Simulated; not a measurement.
# Band structure of P

P (space group Cmce, No. 64); a = 3.311 Å, b = 10.162 Å and c = 4.121 Å. The plot shows bands computed with LDA (a plane-wave cutoff of 420 eV and 12 × 12 × 8 k-points). Dots are the computed points. Zero is the Fermi level.

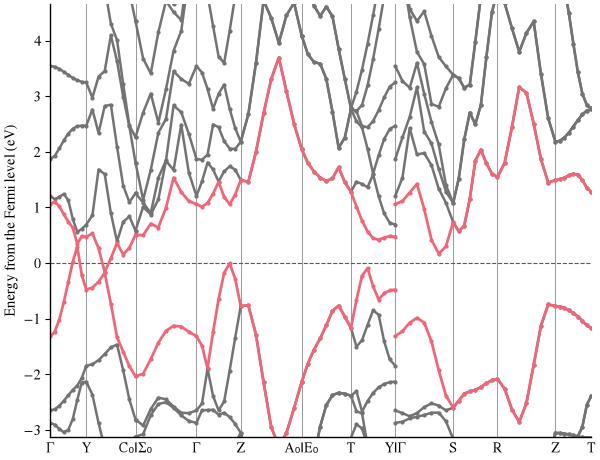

There is no gap: two bands pass through the Fermi level on the path. The lowest of them runs from −3.29 eV between A₀ and Z (about 38 % of the way from A₀) to 0.29 eV between Y and Γ (about 25 % of the way from Y). Another, higher up, runs from −0.16 eV between Y and C₀ (about 38 % of the way from Y) to 3.69 eV between A₀ and Z (about 38 % of the way from A₀).

What the underlying runs cost (LDA, P, 4 atoms, k-mesh 12×12×8, cutoff 420 eV), all on 4 threads of Arm Neoverse V1, shared host:

| run | dense mesh | wall time |
| --- | --- | --- |
| SCF | – | 4.6 s |
| SCF, dense-mesh levels and bands, from a saved state | 14×14×12 | 9.6 s |
